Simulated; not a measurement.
# Relaxation around Na on the Li site in LiF

Na on the Li site in LiF, a crystal with space group Fm3̄m: neutral, in a supercell of 54 atoms. The atoms were relaxed with PBEsol.

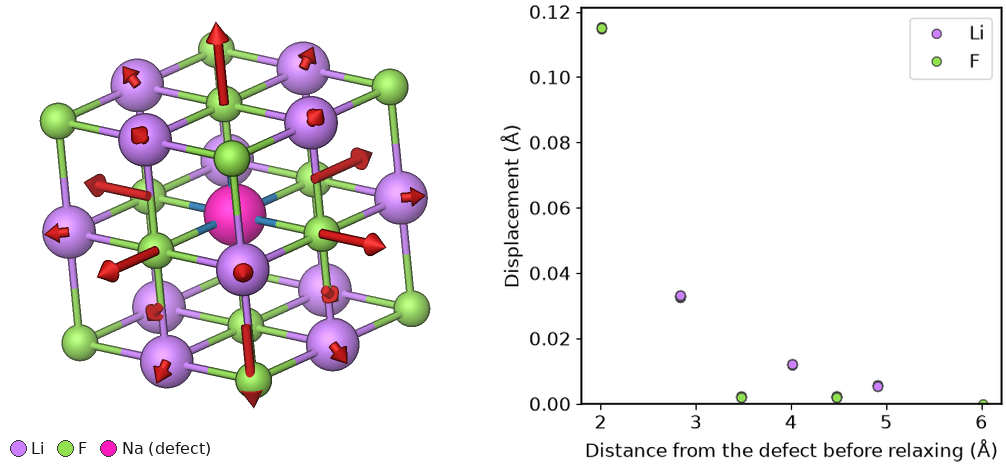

Left: the surroundings of the defect before relaxing, with arrows 13 times as long as the displacements. Right: how far each other atom moves.

The nearest neighbours of the Na atom are six F. Their distance from it grows from 2.00 to 2.12 Å on average. The largest displacement of another atom is 0.12 Å; beyond 4.2 Å, half the shortest distance between a defect and its periodic image, no atom moves by more than 0.01 Å.

The run (relaxation of atoms, PBEsol, NaLi26F27, 54 atoms, k-mesh 1×1×1, cutoff 420 eV) took 18 s on 4 threads of Arm Neoverse V1, shared host.
